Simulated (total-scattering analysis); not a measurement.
# Heating fcc Al: energy and volume

500 atoms of fcc Al were heated step by step at zero pressure. The method: classical molecular dynamics, MEAM Al-Si-Mg-Cu-Fe potential (Jelinek et al., Phys. Rev. B 85, 245102 (2012)). Each point is an average over 5.2 ps; the energy holds the mean potential energy and 3/2 kT of motion. The run at 1240 K is left out, neither a sound crystal nor a full liquid.

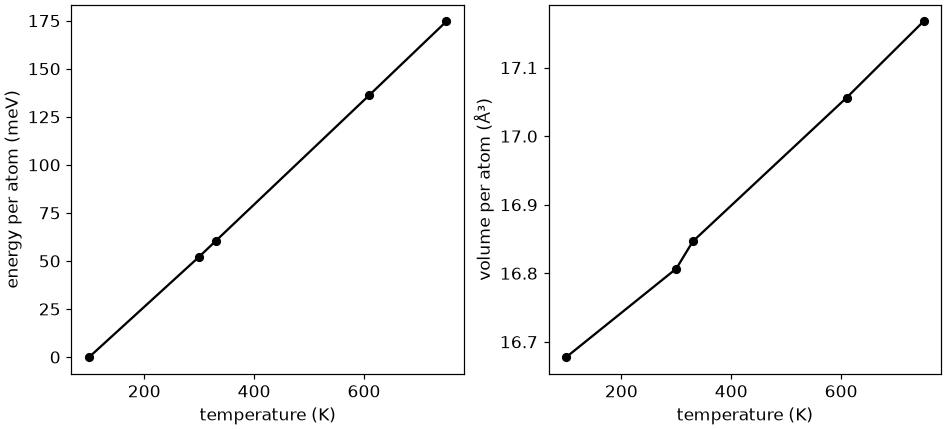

In the crystal the energy rises in a nearly straight line. Up to 330 K its slope is 3.04 k per atom (k is Boltzmann's constant). Classical mechanics gives 3 k for atoms on harmonic springs, half in motion and half in the springs: the rule of Dulong and Petit. Quantum effects, which this run leaves out, would lower it at low temperature. The volume per atom grows with it. A straight line up to 330 K means a linear expansion coefficient of 14 × 10⁻⁶ per K (a third of the relative slope of the volume). That is this potential's value, not a measured one. None of the runs shown melted in its few picoseconds. A small perfect crystal without a surface can be heated well beyond its melting point before it melts.

Unless a measurement is named, the values are calculated.

The run (LAMMPS, dynamics of 58001 steps in all, Al, 500 atoms) took 6.7 min on 1 thread of AMD EPYC 9R14 (Zen 4), shared host.
